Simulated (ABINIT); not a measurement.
Positron calculation of LiYHg (part 1 of 2)

The run: positron calculation of LiYHg (3 atoms in the cell). Method and program: Kohn-Sham DFT of a periodic cell, LDA, JTH PAW LDA v2.0, no spin polarisation (ABINIT 10.8.3).

The structure was made by swapping elements on the sites of another compound; it need not be a known phase. The geometry was changed: volume scaled by 0.92.

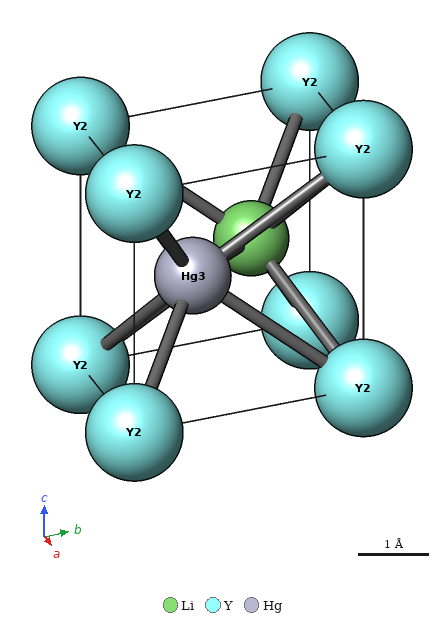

Fig. 1: The structure (ball-and-stick view of the cell of the calculation, seen slightly off an axis; atoms are numbered from 1 in the order of the input). An atom can appear more than once, as a periodic image.

The input
```
ndtset 2

pp_dirpath "./"
pseudos "Li.LDA_PW-JTH.xml, Y.LDA_PW-JTH.xml, Hg.LDA_PW-JTH.xml"

structure "poscar:POSCAR"
natom 3
chkprim 0
chksymtnons 0
tolsym 1.0e-6

ecut 19.0
pawecutdg 38.0

ixc 7

nstep 80

iomode 3
prteig 0
prtebands 0
prtwf 0

kptopt1 1
ngkpt1 5 5 5
nshiftk1 1
shiftk1 0.0 0.0 0.0
nband1 17
occopt1 6
tsmear1 0.2 eV
tolvrs1 1.0e-10
prtden1 1

positron2 1
ixcpositron2 11
getden2 1
kptopt2 0
nkpt2 1
kpt2 0.0 0.0 0.0
nband2 1
occopt2 2
occ2 1.0
posocc2 1.0
toldfe2 1.0e-7
nline2 10
nnsclo2 2
optforces2 0
optstress2 0
prtden2 0
```

File POSCAR
```
LiYHg
1.0
    4.3407334229      0.0000000000      0.0000000000
   -2.1703667163      3.7591854205      0.0000000000
    0.0000000000      0.0000000000      3.5422775615
Li Y Hg
1 1 1
Direct
    0.3333333300      0.6666666700      0.5000000000  Li
    0.0000000000      0.0000000000      0.0000000000  Y
    0.6666666700      0.3333333300      0.5000000000  Hg
```

Launched with:
```bash
abinit run.abi > log 2>&1
```

The program's output
```
.Version 10.8.3 of ABINIT
 DATASET    1 : space group P-6 m 2 (#187); Bravais hP (primitive hexag.)
================================================================================
 Values of the parameters that define the memory need for DATASET  1.
     intxc =       0    ionmov =       0      iscf =      17    lmnmax =      18
     lnmax =       6     mgfft =      36  mpssoang =       3    mqgrid =    3001
     natom =       3  nloc_mem =       2    nspden =       1   nspinor =       1
    nsppol =       1      nsym =      12    n1xccc =       1    ntypat =       3
    occopt =       6   xclevel =       1
       mpw =        1556          nfft =       38880          nkpt =          15
 PAW method is used; the additional fine FFT grid is defined by:
   mgfftf=        48    nfftf =     92160
================================================================================
================================================================================

 DATASET    2 : space group P-6 m 2 (#187); Bravais hP (primitive hexag.)
================================================================================
 Values of the parameters that define the memory need for DATASET  2.
     intxc =       0    ionmov =       0      iscf =      17    lmnmax =      18
     lnmax =       6     mgfft =      36  mpssoang =       3    mqgrid =    3001
     natom =       3  nloc_mem =       2    nspden =       1   nspinor =       1
    nsppol =       1      nsym =      12    n1xccc =       1    ntypat =       3
    occopt =       2   xclevel =       1
       mpw =         763          nfft =       38880          nkpt =           1
 PAW method is used; the additional fine FFT grid is defined by:
   mgfftf=        48    nfftf =     92160
================================================================================
================================================================================

--------------------------------------------------------------------------------
------------- Echo of variables that govern the present computation ------------
--------------------------------------------------------------------------------
 -outvars: echo values of preprocessed input variables --------
            acell      1.0000000000E+00  1.0000000000E+00  1.0000000000E+00 Bohr
              amu      6.94100000E+00  8.89058500E+01  2.00590000E+02
          chkprim           0
      chksymtnons           0
             ecut      1.90000000E+01 Hartree
           getden1          0
           getden2          1
              ixc           7
      ixcpositron1          1
      ixcpositron2         11
           jdtset        1    2
           kptopt1          1
           kptopt2          0
         kptrlatt        5    0    0      0    5    0      0    0    5
          kptrlen1     3.34696723E+01
          kptrlen2     3.00000000E+01
            natom           3
            nband1         17
            nband2          1
           ndtset           2
            ngfft          36      36      30
          ngfftdg          48      48      40
             nkpt1         15
             nkpt2          1
            nline1          4
            nline2         10
           nnsclo1          0
           nnsclo2          2
            nstep          80
             nsym          12
           ntypat           3
           occopt1          6
           occopt2          2
        optforces1          2
        optforces2          0
        optstress1          1
        optstress2          0
        pawecutdg      3.80000000E+01 Hartree
         positron1          0
         positron2          1
           prtden1          1
           prtden2          0
        prtebands           0
           prteig           0
            prtwf           0
            rprim      8.2027973549E+00  0.0000000000E+00  0.0000000000E+00
                      -4.1013986866E+00  7.1038309013E+00  0.0000000000E+00
                       0.0000000000E+00  0.0000000000E+00  6.6939344532E+00
           shiftk1     0.00000000E+00  0.00000000E+00  0.00000000E+00
           shiftk2     5.00000000E-01  5.00000000E-01  5.00000000E-01
          spgroup         187
           toldfe1     0.00000000E+00 Hartree
           toldfe2     1.00000000E-07 Hartree
           tolsym      1.00000000E-06
           tolvrs1     1.00000000E-10
           tolvrs2     0.00000000E+00
           tsmear1     7.34986444E-03 Hartree
           tsmear2     1.00000000E-02 Hartree
            typat      1  2  3
           useylm           1
           xangst     -2.4937000552E-08  2.5061236262E+00  1.7711387808E+00
                      -2.1703667159E-08  1.2530617992E-08  0.0000000000E+00
                       2.1703666881E+00  1.2530618194E+00  1.7711387808E+00
            xcart     -4.7124101444E-08  4.7358872912E+00  3.3469672266E+00
                      -4.1013986859E-08  2.3679436194E-08  0.0000000000E+00
                       4.1013986334E+00  2.3679436574E+00  3.3469672266E+00
             xred      3.3333333000E-01  6.6666667000E-01  5.0000000000E-01
                      -3.3333333501E-09  3.3333333131E-09  0.0000000000E+00
                       6.6666666333E-01  3.3333333667E-01  5.0000000000E-01
            znucl        3.00000   39.00000   80.00000

================================================================================

 chkinp: Checking input parameters for consistency, jdtset=   1.

 chkinp: Checking input parameters for consistency, jdtset=   2.

================================================================================
== DATASET  1 ==================================================================

--- !DatasetInfo
iteration_state: {dtset: 1, }
dimensions: {natom: 3, nkpt: 15, mband: 17, nsppol: 1, nspinor: 1, nspden: 1, mpw: 1556, }
cutoff_energies: {ecut:  19.0, pawecutdg:  38.0, }
electrons: {nelect:   2.60000000E+01, charge:   0.00000000E+00, occopt:   6.00000000E+00, tsmear:   7.34986444E-03, }
meta: {optdriver: 0, ionmov: 0, optcell: 0, iscf: 17, paral_kgb: 0, }
...

 Exchange-correlation functional for the present dataset will be:
  LDA: Perdew-Wang 92 LSD fit to Ceperley-Alder data - ixc=7
  J.P.Perdew and Y.Wang, PRB 45, 13244 (1992)

 Real(R)+Recip(G) space primitive vectors, cartesian coordinates (Bohr,Bohr^-1):
 R(1)=  8.2027974  0.0000000  0.0000000  G(1)=  0.1219096  0.0703846  0.0000000
 R(2)= -4.1013987  7.1038309  0.0000000  G(2)=  0.0000000  0.1407691  0.0000000
 R(3)=  0.0000000  0.0000000  6.6939345  G(3)=  0.0000000  0.0000000  0.1493890
 Unit cell volume ucvol=  3.9006416E+02 bohr^3
 Angles (23,13,12)=  9.00000000E+01  9.00000000E+01  1.20000000E+02 degrees

 Coarse grid specifications (used for wave-functions):

 getcut: wavevector=  0.0000  0.0000  0.0000  ngfft=  36  36  30
         ecut(hartree)=     19.000   => boxcut(ratio)=   2.23665

 getcut : COMMENT -
  Note that boxcut > 2.2 ; recall that boxcut=Gcut(box)/Gcut(sphere) = 2
  is sufficient for exact treatment of convolution.
  Such a large boxcut is a waste : you could raise ecut
  e.g. ecut=   23.762427 Hartrees makes boxcut=2

 Fine grid specifications (used for densities):

 getcut: wavevector=  0.0000  0.0000  0.0000  ngfft=  48  48  40
         ecut(hartree)=     38.000   => boxcut(ratio)=   2.10874

--- Pseudopotential description ------------------------------------------------
- pspini: atom type   1  psp file is ./Li.LDA_PW-JTH.xml
 Pseudopotential format is: paw10
 basis_size (lnmax)=  5 (lmn_size=  9), orbitals=   0   0   0   1   1
 Spheres core radius: rc_sph= 1.60264751
 Shapefunction is BESSEL type: shapef(r,l)=aa(1,l)*jl(q(1,l)*r)+aa(2,l)*jl(q(2,l)*r)
 Radius for shape functions =  1.30023672
 Compensation charge density is not taken into account in XC energy/potential

- pspini: atom type   2  psp file is ./Y.LDA_PW-JTH.xml
 Pseudopotential format is: paw10
 basis_size (lnmax)=  6 (lmn_size= 18), orbitals=   0   0   1   1   2   2
 Spheres core radius: rc_sph= 2.22006614
 Shapefunction is BESSEL type: shapef(r,l)=aa(1,l)*jl(q(1,l)*r)+aa(2,l)*jl(q(2,l)*r)
 Radius for shape functions =  1.86063522
 Compensation charge density is not taken into account in XC energy/potential

- pspini: atom type   3  psp file is ./Hg.LDA_PW-JTH.xml
 Pseudopotential format is: paw10
 basis_size (lnmax)=  6 (lmn_size= 18), orbitals=   0   0   1   1   2   2
 Spheres core radius: rc_sph= 2.40020299
 Shapefunction is SIN type: shapef(r)=[sin(pi*r/rshp)/(pi*r/rshp)]**2
 Radius for shape functions =  2.25617906
 Compensation charge density is not taken into account in XC energy/potential

   1.62837008E+03                                ecore*ucvol(ha*bohr**3)
--------------------------------------------------------------------------------

================================================================================

--- !BeginCycle
iteration_state: {dtset: 1, }
solver: {iscf: 17, nstep: 80, nline: 4, wfoptalg: 10, }
tolerances: {tolvrs: 1.00E-10, }
...

     iter   Etot(hartree)      deltaE(h)  residm     nres2
 ETOT  1  -88.487073335572    -8.849E+01 4.485E-01 1.634E+01
 ETOT  2  -88.766833357855    -2.798E-01 3.671E-02 9.494E+00
 ETOT  3  -88.701923582978     6.491E-02 9.201E-03 2.426E+00
 ETOT  4  -88.696389934501     5.534E-03 1.128E-02 3.783E-01
 ETOT  5  -88.696303557333     8.638E-05 1.112E-03 4.407E-02
 ETOT  6  -88.696635249376    -3.317E-04 2.216E-03 7.160E-03
 ETOT  7  -88.696678163766    -4.291E-05 2.428E-04 2.370E-02
 ETOT  8  -88.696616860822     6.130E-05 7.847E-04 2.953E-03
 ETOT  9  -88.696615992102     8.687E-07 1.672E-04 1.663E-03
 ETOT 10  -88.696615140997     8.511E-07 3.017E-04 9.366E-04
 ETOT 11  -88.696613477846     1.663E-06 1.546E-04 7.547E-05
 ETOT 12  -88.696613601240    -1.234E-07 2.235E-04 7.815E-06
 ETOT 13  -88.696613617569    -1.633E-08 1.468E-04 1.463E-06
 ETOT 14  -88.696613618672    -1.103E-09 1.678E-04 5.722E-08
 ETOT 15  -88.696613619003    -3.306E-10 1.357E-04 1.843E-08
 ETOT 16  -88.696613619012    -8.882E-12 1.257E-04 1.451E-08
 ETOT 17  -88.696613619005     7.375E-12 1.233E-04 1.440E-08
 ETOT 18  -88.696613618961     4.324E-11 9.346E-05 1.185E-09
 ETOT 19  -88.696613618959     2.188E-12 1.099E-04 1.881E-10
 ETOT 20  -88.696613618960    -8.811E-13 6.905E-05 1.030E-11

 At SCF step   20       nres2   =  1.03E-11 < tolvrs=  1.00E-10 =>converged.

 Cartesian components of stress tensor (hartree/bohr^3)
  sigma(1 1)= -3.07359486E-04  sigma(3 2)=  0.00000000E+00
  sigma(2 2)= -3.07359515E-04  sigma(3 1)=  0.00000000E+00
  sigma(3 3)= -1.48878490E-04  sigma(2 1)=  1.34113981E-11

--- !ResultsGS
iteration_state: {dtset: 1, }
comment   : Summary of ground state results
lattice_vectors:
- [  8.2027974,   0.0000000,   0.0000000, ]
- [ -4.1013987,   7.1038309,   0.0000000, ]
- [  0.0000000,   0.0000000,   6.6939345, ]
lattice_lengths: [   8.20280,    8.20280,    6.69393, ]
lattice_angles: [ 90.000,  90.000, 120.000, ] # degrees, (23, 13, 12)
lattice_volume:   3.9006416E+02
convergence: {deltae: -8.811E-13, res2:  1.030E-11, residm:  6.905E-05, diffor: null, }
etotal    :  -8.86966136E+01
entropy   :   0.00000000E+00
fermie    :   2.55948845E-01
cartesian_stress_tensor: # hartree/bohr^3
- [ -3.07359486E-04,   1.34113981E-11,   0.00000000E+00, ]
- [  1.34113981E-11,  -3.07359515E-04,   0.00000000E+00, ]
- [  0.00000000E+00,   0.00000000E+00,  -1.48878490E-04, ]
pressure_GPa:   7.4886E+00
xred      :
- [  3.3333E-01,   6.6667E-01,   5.0000E-01, Li]
- [ -3.3333E-09,   3.3333E-09,   0.0000E+00,  Y]
- [  6.6667E-01,   3.3333E-01,   5.0000E-01, Hg]
cartesian_forces: # hartree/bohr
- [ -1.40057338E-27,   1.05120784E-26,  -0.00000000E+00, ]
- [ -7.70315359E-27,  -5.25603922E-27,  -0.00000000E+00, ]
- [  9.10372697E-27,  -5.25603920E-27,  -0.00000000E+00, ]
force_length_stats: {min:   9.32547712E-27, max:   1.06049705E-26, mean:   1.01475087E-26, }
...

 Integrated electronic density in atomic spheres:
 ------------------------------------------------
 Atom  Sphere_radius  Integrated_density
    1        1.60265          2.14169631
    2        2.22007          8.05862727
    3        2.40020         10.12172616

================================================================================

 ----iterations are completed or convergence reached----
```
